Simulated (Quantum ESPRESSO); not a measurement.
# ZrO2 (Fm-3m): phonons against volume, part 5 of 8

Aim: how the vibrations of ZrO2 shift with volume, and the expansion that follows.

Quantum ESPRESSO 7.5; DFT LDA, scalar-relativistic, plane waves, GBRV ultrasoft pseudopotentials.

So far. Step 4 (Ground state at this cell): On a basis chosen for the relaxed cell the pressure is 0.034 GPa, small enough for phonons. Step 5 (Born charges and dielectric tensor): The Born charges sum to zero within 0.0038 e; the rest is removed before use. Acoustic frequencies in this log differ from zero by the error of the sum rule, which ph.x does not impose.

The database entry behind the starting cell differs from later determinations by our own check (about 0.5 % short), so it need not match the best structure at ambient conditions.

**6. A displaced supercell**

System of this step: ZrO2. Symmetry: Imm2, No. 44, orthorhombic system. Conventional cell: a = 7.111 Å, b = 10.056 Å, c = 7.111 Å, α = 90.00°, β = 90.00°, γ = 90.00°. Zr has 8 O at 2.16 to 2.19 Å nearest. Nearest to Zr lie 8 O at 2.18 Å. Zr has 8 O at 2.18 Å nearest. Nearest to O lie 4 Zr at 2.16 to 2.18 Å. Farther neighbours and most contacts between anions are not listed.

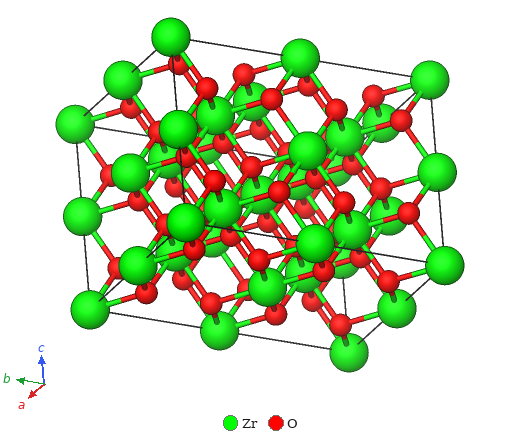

The cell of this step (zirconium green, oxygen red). Some periodic images of atoms are drawn too.

disp-00001.in

```
&CONTROL
  calculation = 'scf'
  prefix      = 'x'
  outdir      = './tmp'
  pseudo_dir  = './pseudo'
  tprnfor     = .true.
  disk_io     = 'none'
/
&SYSTEM
  ibrav       = 0
  nat         = 24
  ntyp        = 2
  ecutwfc     = 45.0
  ecutrho     = 270.0
  occupations = 'fixed'
  nbnd        = 98
/
&ELECTRONS
  conv_thr         = 1.0d-11
  mixing_beta      = 0.7
  electron_maxstep = 100
/
ATOMIC_SPECIES
 Zr     91.2240  Zr.upf
 O      15.9990  O.upf
CELL_PARAMETERS angstrom
     0.000000000    5.028226324    5.028226324
     5.028226324    0.000000000    5.028226324
     5.028226324    5.028226324    0.000000000
ATOMIC_POSITIONS crystal
 Zr     0.002812550   0.000000000   0.000000000
 Zr     0.500000000   0.000000000   0.000000000
 Zr     0.000000000   0.500000000   0.000000000
 Zr     0.500000000   0.500000000   0.000000000
 Zr     0.000000000   0.000000000   0.500000000
 Zr     0.500000000   0.000000000   0.500000000
 Zr     0.000000000   0.500000000   0.500000000
 Zr     0.500000000   0.500000000   0.500000000
 O      0.125000000   0.125000000   0.125000000
 O      0.625000000   0.125000000   0.125000000
 O      0.125000000   0.625000000   0.125000000
 O      0.625000000   0.625000000   0.125000000
 O      0.125000000   0.125000000   0.625000000
 O      0.625000000   0.125000000   0.625000000
 O      0.125000000   0.625000000   0.625000000
 O      0.625000000   0.625000000   0.625000000
 O      0.375000000   0.375000000   0.375000000
 O      0.875000000   0.375000000   0.375000000
 O      0.375000000   0.875000000   0.375000000
 O      0.875000000   0.875000000   0.375000000
 O      0.375000000   0.375000000   0.875000000
 O      0.875000000   0.375000000   0.875000000
 O      0.375000000   0.875000000   0.875000000
 O      0.875000000   0.875000000   0.875000000
K_POINTS automatic
 3 3 3 0 0 0
```

Started as:

```console
$ OMP_NUM_THREADS=1 mpirun -n 4 pw.x -nk 4 -in disp-00001.in > disp-00001.out
```

The program printed:

```text
[banner, memory and clock lines left out]
Program PWSCF v.7.5

     Message from routine setup:
     using ibrav=0 with symmetry is DISCOURAGED, use correct ibrav instead

     G-vector sticks info

     bravais-lattice index     =            0
     lattice parameter (alat)  =      13.4378  a.u.
     unit-cell volume          =    1715.8173 (a.u.)^3
     number of atoms/cell      =           24
     number of atomic types    =            2
     number of electrons       =       192.00
     number of Kohn-Sham states=           98
     kinetic-energy cutoff     =      45.0000  Ry
     charge density cutoff     =     270.0000  Ry
     scf convergence threshold =      1.0E-11
     mixing beta               =       0.7000
     number of iterations used =            8  plain     mixing
     Exchange-correlation= SLA  PZ   NOGX NOGC
                           (   1   1   0   0   0   0   0)

     celldm(1)=  13.437816  celldm(2)=   0.000000  celldm(3)=   0.000000
     celldm(4)=   0.000000  celldm(5)=   0.000000  celldm(6)=   0.000000

     crystal axes: (cart. coord. in units of alat)
               a(1) = (   0.000000   0.707107   0.707107 )
               a(2) = (   0.707107   0.000000   0.707107 )
               a(3) = (   0.707107   0.707107   0.000000 )

     reciprocal axes: (cart. coord. in units 2 pi/alat)
               b(1) = ( -0.707107  0.707107  0.707107 )
               b(2) = (  0.707107 -0.707107  0.707107 )
               b(3) = (  0.707107  0.707107 -0.707107 )

     PseudoPot. # 1 for Zr read from file:
     ./pseudo/Zr.upf
     Pseudo is Ultrasoft + core correction, Zval = 12.0
     Using radial grid of  887 points,  6 beta functions with:
                l(1) =   0
                l(2) =   0
                l(3) =   1
                l(4) =   1
                l(5) =   2
                l(6) =   2
     Q(r) pseudized with  6 coefficients,  rinner =    1.200   1.200   1.200
                                                       1.200   1.200

     PseudoPot. # 2 for O  read from file:
     ./pseudo/O.upf
     Pseudo is Ultrasoft + core correction, Zval =  6.0
     Using radial grid of  737 points,  5 beta functions with:
                l(1) =   0
                l(2) =   0
                l(3) =   1
                l(4) =   1
                l(5) =   2
     Q(r) pseudized with  8 coefficients,  rinner =    0.900   0.900   0.900
                                                       0.900   0.900

     atomic species   valence    mass     pseudopotential
     Zr               12.00    91.22400     Zr( 1.00)
     O                 6.00    15.99900     O ( 1.00)

      4 Sym. Ops. (no inversion) found

   Cartesian axes

     site n.     atom                  positions (alat units)
         1        Zr     tau(   1) = (   0.0000000   0.0019888   0.0019888  )
         2        Zr     tau(   2) = (   0.0000000   0.3535534   0.3535534  )
         3        Zr     tau(   3) = (   0.3535534   0.0000000   0.3535534  )
         4        Zr     tau(   4) = (   0.3535534   0.3535534   0.7071068  )
         5        Zr     tau(   5) = (   0.3535534   0.3535534   0.0000000  )
         6        Zr     tau(   6) = (   0.3535534   0.7071068   0.3535534  )
         7        Zr     tau(   7) = (   0.7071068   0.3535534   0.3535534  )
         8        Zr     tau(   8) = (   0.7071068   0.7071068   0.7071068  )
         9        O      tau(   9) = (   0.1767767   0.1767767   0.1767767  )
        10        O      tau(  10) = (   0.1767767   0.5303301   0.5303301  )
        11        O      tau(  11) = (   0.5303301   0.1767767   0.5303301  )
        12        O      tau(  12) = (   0.5303301   0.5303301   0.8838835  )
        13        O      tau(  13) = (   0.5303301   0.5303301   0.1767767  )
        14        O      tau(  14) = (   0.5303301   0.8838835   0.5303301  )
        15        O      tau(  15) = (   0.8838835   0.5303301   0.5303301  )
        16        O      tau(  16) = (   0.8838835   0.8838835   0.8838835  )
        17        O      tau(  17) = (   0.5303301   0.5303301   0.5303301  )
        18        O      tau(  18) = (   0.5303301   0.8838835   0.8838835  )
        19        O      tau(  19) = (   0.8838835   0.5303301   0.8838835  )
        20        O      tau(  20) = (   0.8838835   0.8838835   1.2374369  )
        21        O      tau(  21) = (   0.8838835   0.8838835   0.5303301  )
        22        O      tau(  22) = (   0.8838835   1.2374369   0.8838835  )
        23        O      tau(  23) = (   1.2374369   0.8838835   0.8838835  )
        24        O      tau(  24) = (   1.2374369   1.2374369   1.2374369  )

     number of k points=     8
                       cart. coord. in units 2pi/alat
        k(    1) = (   0.0000000   0.0000000   0.0000000), wk =   0.0740741
        k(    2) = (   0.2357023   0.2357023  -0.2357023), wk =   0.2962963
        k(    3) = (   0.4714045   0.0000000  -0.0000000), wk =   0.1481481
        k(    4) = (  -0.0000000  -0.4714045   0.4714045), wk =   0.1481481
        k(    5) = (   0.2357023   0.2357023   0.2357023), wk =   0.2962963
        k(    6) = (   0.0000000   0.4714045  -0.0000000), wk =   0.2962963
        k(    7) = (  -0.4714045   0.0000000  -0.4714045), wk =   0.5925926
        k(    8) = (   0.0000000   0.4714045   0.4714045), wk =   0.1481481

     Dense  grid:   128421 G-vectors     FFT dimensions: (  72,  72,  72)

     Smooth grid:    70049 G-vectors     FFT dimensions: (  60,  60,  60)

     Check: negative core charge=   -0.000003

     Initial potential from superposition of free atoms

     starting charge     191.9857, renormalised to     192.0000

     negative rho (up, down):  4.842E-01 0.000E+00
     Starting wfcs are  168 randomized atomic wfcs

     per-process dynamical memory:   151.5 Mb

     Self-consistent Calculation

     iteration #  1     ecut=    45.00 Ry     beta= 0.70
     Davidson diagonalization with overlap
     ethr =  1.00E-02,  avg # of iterations =  2.0

     negative rho (up, down):  5.032E-01 0.000E+00

     total energy              =   -1310.51419558 Ry
     estimated scf accuracy    <       8.72386376 Ry

     iteration #  2     ecut=    45.00 Ry     beta= 0.70
     Davidson diagonalization with overlap
     ethr =  4.54E-03,  avg # of iterations =  4.9

     negative rho (up, down):  5.057E-01 0.000E+00

     total energy              =   -1310.91116270 Ry
     estimated scf accuracy    <      19.03286803 Ry

     iteration #  3     ecut=    45.00 Ry     beta= 0.70
     Davidson diagonalization with overlap
     ethr =  4.54E-03,  avg # of iterations =  3.5

     negative rho (up, down):  5.088E-01 0.000E+00

[...]
estimated scf accuracy    <       0.00001312 Ry

     iteration # 10     ecut=    45.00 Ry     beta= 0.70
     Davidson diagonalization with overlap
     ethr =  6.83E-09,  avg # of iterations =  2.6

     negative rho (up, down):  5.166E-01 0.000E+00

     total energy              =   -1314.87351004 Ry
     estimated scf accuracy    <       0.00000078 Ry

     iteration # 11     ecut=    45.00 Ry     beta= 0.70
     Davidson diagonalization with overlap
     ethr =  4.06E-10,  avg # of iterations =  4.0

     negative rho (up, down):  5.166E-01 0.000E+00

     total energy              =   -1314.87351020 Ry
     estimated scf accuracy    <       0.00000017 Ry

     iteration # 12     ecut=    45.00 Ry     beta= 0.70
     Davidson diagonalization with overlap
     ethr =  8.93E-11,  avg # of iterations =  2.4

     negative rho (up, down):  5.166E-01 0.000E+00

     total energy              =   -1314.87351020 Ry
     estimated scf accuracy    <       0.00000006 Ry

     iteration # 13     ecut=    45.00 Ry     beta= 0.70
     Davidson diagonalization with overlap
     ethr =  2.91E-11,  avg # of iterations =  3.1

     negative rho (up, down):  5.166E-01 0.000E+00

     total energy              =   -1314.87351021 Ry
     estimated scf accuracy    <          6.2E-09 Ry

     iteration # 14     ecut=    45.00 Ry     beta= 0.70
     Davidson diagonalization with overlap
     c_bands:  1 eigenvalues not converged
     ethr =  3.25E-12,  avg # of iterations =  8.0

     negative rho (up, down):  5.166E-01 0.000E+00

     total energy              =   -1314.87351021 Ry
     estimated scf accuracy    <          2.5E-09 Ry

     iteration # 15     ecut=    45.00 Ry     beta= 0.70
     Davidson diagonalization with overlap
     ethr =  1.29E-12,  avg # of iterations =  2.9

     negative rho (up, down):  5.166E-01 0.000E+00

     total energy              =   -1314.87351021 Ry
     estimated scf accuracy    <          1.2E-10 Ry

     iteration # 16     ecut=    45.00 Ry     beta= 0.70
     Davidson diagonalization with overlap
     ethr =  1.00E-13,  avg # of iterations =  4.5

     negative rho (up, down):  5.166E-01 0.000E+00

     total energy              =   -1314.87351021 Ry
     estimated scf accuracy    <          2.0E-10 Ry

     iteration # 17     ecut=    45.00 Ry     beta= 0.70
     Davidson diagonalization with overlap
     ethr =  1.00E-13,  avg # of iterations =  2.0

     negative rho (up, down):  5.166E-01 0.000E+00

     total energy              =   -1314.87351021 Ry
     estimated scf accuracy    <          6.5E-11 Ry

     iteration # 18     ecut=    45.00 Ry     beta= 0.70
     Davidson diagonalization with overlap
     ethr =  1.00E-13,  avg # of iterations =  4.2

     negative rho (up, down):  5.166E-01 0.000E+00

     End of self-consistent calculation

          k = 0.0000 0.0000 0.0000 (  8801 PWs)   bands (ev):

   -35.2128 -35.1538 -35.1538 -35.1538 -35.1534 -35.1343 -35.1343 -35.1340
   -13.9815 -13.9813 -13.9810 -13.9215 -13.9214 -13.9212 -13.9211 -13.3136
   -13.3135 -13.3134 -13.3134 -13.3134 -13.3132 -13.1857 -13.1856 -13.1856
   -13.1856 -13.1856 -13.1856 -13.1855 -13.1853 -13.1005 -13.1005 -13.1004
    -5.5998  -4.5684  -4.5680  -4.5672  -4.5672  -4.1466  -4.1454  -4.1450
    -3.1706  -3.1701  -3.1700  -3.0968  -3.0967  -3.0962  -3.0959  -2.7718
     6.2399   6.2400   6.2403   6.9964   6.9965   6.9967   8.0432   8.0433
     8.0433   8.0437   8.0438   8.0443   8.0444   8.0444   9.2574   9.2575
     9.2575   9.2577   9.2577   9.2580   9.8543   9.8578   9.8590   9.8591
     9.9547   9.9550   9.9564   9.9585  10.8055  10.8070  10.8076  10.8077
    10.8085  10.8086  10.8089  10.8090  10.9245  10.9247  10.9249  10.9254
    10.9262  10.9265  11.9407  11.9412  11.9415  12.4975  12.4975  12.4983
    15.8464  16.2878

          k = 0.2357 0.2357-0.2357 (  8766 PWs)   bands (ev):

   -35.1981 -35.1686 -35.1491 -35.1490 -35.1486 -35.1393 -35.1392 -35.1388
   -13.8720 -13.8716 -13.8713 -13.8457 -13.8451 -13.8447 -13.7367 -13.3983
   -13.3959 -13.3935 -13.3317 -13.3294 -13.3292 -13.3266 -13.2819 -13.2817
   -13.2817 -13.2180 -13.2179 -13.2178 -13.1645 -13.1645 -13.1220 -13.1220
[...]
16.3417  16.3417

          k = 0.4714 0.0000-0.0000 (  8748 PWs)   bands (ev):

[...]
16.1715  16.3952

          k =-0.0000-0.4714 0.4714 (  8736 PWs)   bands (ev):

[...]
16.3559  16.4942

          k = 0.2357 0.2357 0.2357 (  8766 PWs)   bands (ev):

[...]
16.3417  16.3417

          k = 0.0000 0.4714-0.0000 (  8748 PWs)   bands (ev):

[...]
16.1674  16.3920

          k =-0.4714 0.0000-0.4714 (  8736 PWs)   bands (ev):

[...]
16.3560  16.4951

          k = 0.0000 0.4714 0.4714 (  8736 PWs)   bands (ev):

[...]
-4.6484  -4.3865  -4.3858  -3.8877  -3.8723  -3.8680  -3.8443  -3.8291
    -3.7317  -3.7258  -3.5278  -3.5079  -3.5055  -3.5002  -3.4821  -3.3729
     7.2599   7.4511   7.5699   7.5809   7.5889   7.5984   7.7846   7.7849
     7.7863   7.8396   7.8396   7.9902   7.9915   8.2804   8.2806   8.6474
     8.7561   8.7590   8.8970   8.9301   8.9336   9.3787   9.3793   9.3883
     9.5398   9.5425   9.7025  10.2106  10.2106  10.2236  10.4600  10.6351
    10.6356  10.9240  10.9247  11.3427  11.3432  11.3972  11.5284  11.5318
    11.6119  11.6140  11.6964  11.7051  11.7102  11.7142  11.8325  12.0365
    16.3562  16.4952

     highest occupied, lowest unoccupied level (ev):    12.4983   15.8464

!    total energy              =   -1314.87351021 Ry
     estimated scf accuracy    <          2.2E-12 Ry

     The total energy is the sum of the following terms:
     one-electron contribution =    -172.96585471 Ry
     hartree contribution      =     211.15257267 Ry
     xc contribution           =    -258.76967568 Ry
     ewald contribution        =   -1094.29055249 Ry

     convergence has been achieved in  18 iterations

     negative rho (up, down):  5.166E-01 0.000E+00

     Forces acting on atoms (cartesian axes, Ry/au):

     atom    1 type  1   force =    -0.00000000   -0.00844241   -0.00844241
     atom    2 type  1   force =    -0.00000000    0.00502937    0.00502937
     atom    3 type  1   force =     0.00246529   -0.00250237    0.00256341
     atom    4 type  1   force =    -0.00246529    0.00256341   -0.00250237
     atom    5 type  1   force =     0.00246529    0.00256341   -0.00250237
     atom    6 type  1   force =    -0.00246529   -0.00250237    0.00256341
     atom    7 type  1   force =     0.00000000    0.00009824    0.00009824
     atom    8 type  1   force =    -0.00000000   -0.00018419   -0.00018419
     atom    9 type  2   force =    -0.00024745    0.00059399    0.00059399
     atom   10 type  2   force =     0.00041809    0.00039974    0.00039974
     atom   11 type  2   force =     0.00000583    0.00081861    0.00084295
     atom   12 type  2   force =     0.00000756   -0.00053261   -0.00052655
     atom   13 type  2   force =     0.00000583    0.00084295    0.00081861
     atom   14 type  2   force =     0.00000756   -0.00052655   -0.00053261
     atom   15 type  2   force =    -0.00057178    0.00005117    0.00005117
     atom   16 type  2   force =     0.00057967    0.00004117    0.00004117
     atom   17 type  2   force =     0.00057178    0.00005117    0.00005117
     atom   18 type  2   force =    -0.00057967    0.00004117    0.00004117
     atom   19 type  2   force =    -0.00000756   -0.00053261   -0.00052655
     atom   20 type  2   force =    -0.00000583    0.00081861    0.00084295
     atom   21 type  2   force =    -0.00000756   -0.00052655   -0.00053261
     atom   22 type  2   force =    -0.00000583    0.00084295    0.00081861
     atom   23 type  2   force =     0.00024745    0.00059399    0.00059399
     atom   24 type  2   force =    -0.00041809    0.00039974    0.00039974

     Total force =     0.016748     Total SCF correction =     0.000005
     Message from routine punch:
     Nothing written, as per user request (disk_io='none')
```

Wall time 2 min (4 MPI ranks of Intel Xeon at 2.70GHz, shared host); 8 min of CPU time.

This step gave:

```
gap on the k-mesh : 3.348 eV
```

Force by atom:

```csv
atom,x (eV/Å),y (eV/Å),z (eV/Å),size
Zr1,0.000,-0.217,-0.217,0.307
Zr2,0.000,0.129,0.129,0.183
Zr3,0.063,-0.064,0.066,0.112
Zr4,-0.063,0.066,-0.064,0.112
Zr5,0.063,0.066,-0.064,0.112
Zr6,-0.063,-0.064,0.066,0.112
Zr7,0.000,0.003,0.003,0.004
Zr8,0.000,-0.005,-0.005,0.007
O9,-0.006,0.015,0.015,0.023
O10,0.011,0.010,0.010,0.018
O11,0.000,0.021,0.022,0.030
O12,0.000,-0.014,-0.014,0.019
O13,0.000,0.022,0.021,0.030
O14,0.000,-0.014,-0.014,0.019
O15,-0.015,0.001,0.001,0.015
O16,0.015,0.001,0.001,0.015
O17,0.015,0.001,0.001,0.015
O18,-0.015,0.001,0.001,0.015
O19,0.000,-0.014,-0.014,0.019
O20,0.000,0.021,0.022,0.030
O21,0.000,-0.014,-0.014,0.019
O22,0.000,0.022,0.021,0.030
O23,0.006,0.015,0.015,0.023
O24,-0.011,0.010,0.010,0.018
```

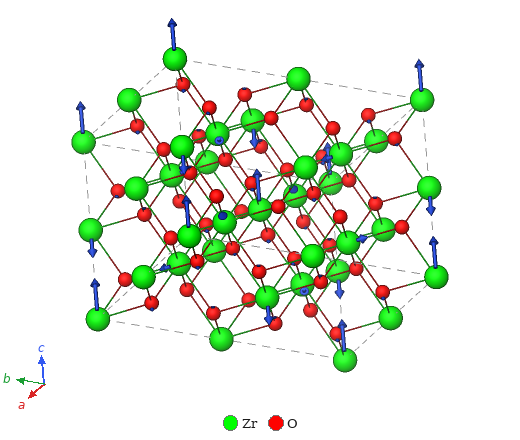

Force as arrows, the longest 0.307 eV/Å. Some periodic images of atoms are drawn too.

At this level the gap is 3.35 eV on the k-mesh of the self-consistent run, which can miss the band edges.

**7. Forces on a displaced cell**

One atom (for the harmonic constants) or a pair of atoms (for the cubic ones) is moved by a few hundredths of an ångström; the forces on all atoms give a column of force constants. The threshold is tight because the forces are small.

disp-00002.in, as its differences from disp-00001.in of step 6:

```diff
@@ -30,3 +30,3 @@
 ATOMIC_POSITIONS crystal
- Zr     0.002812550   0.000000000   0.000000000
+ Zr     0.000000000   0.000000000   0.000000000
  Zr     0.500000000   0.000000000   0.000000000
@@ -38,3 +38,3 @@
  Zr     0.500000000   0.500000000   0.500000000
- O      0.125000000   0.125000000   0.125000000
+ O      0.127812550   0.125000000   0.125000000
  O      0.625000000   0.125000000   0.125000000
```

Started as:

```console
$ OMP_NUM_THREADS=1 mpirun -n 4 pw.x -nk 4 -in disp-00002.in > disp-00002.out
```

The program printed:

```text
[banner, memory and clock lines left out]
Program PWSCF v.7.5

     Message from routine setup:
     using ibrav=0 with symmetry is DISCOURAGED, use correct ibrav instead

     G-vector sticks info

     bravais-lattice index     =            0
     lattice parameter (alat)  =      13.4378  a.u.
     unit-cell volume          =    1715.8173 (a.u.)^3
     number of atoms/cell      =           24
     number of atomic types    =            2
     number of electrons       =       192.00
[...]
atom    1 type  1   force =    -0.00044259    0.00040685    0.00040685
     atom    2 type  1   force =     0.00022313    0.00058515    0.00058515
     atom    3 type  1   force =     0.00001097    0.00081486    0.00084567
[...]
atom   23 type  2   force =     0.00001543   -0.00049884   -0.00049884
     atom   24 type  2   force =    -0.00002612    0.00160105    0.00160105

     Total force =     0.012135     Total SCF correction =     0.000010
     Message from routine punch:
     Nothing written, as per user request (disk_io='none')
[key lines of the parts left out:]
!    total energy              =   -1314.87353801 Ry
convergence has been achieved in  16 iterations
```

Wall time 2.6 min (4 MPI ranks); 10 min of CPU time.

(Part 5 of 8 ends here.)

[Logs are printed without paths, hosts, clocks, repeated set-up lines and the standing remarks that a program may print on its own settings, such as how far it seeks lower states.]

[Hosts, paths, dates, database ids (printed as entryN), source tags and the programs' standing remarks are cut or masked in the printed files.]

[A step with changed settings may run another functional than the one named; its input shows which.]

[Of the runs on displaced cells, only some may be shown.]
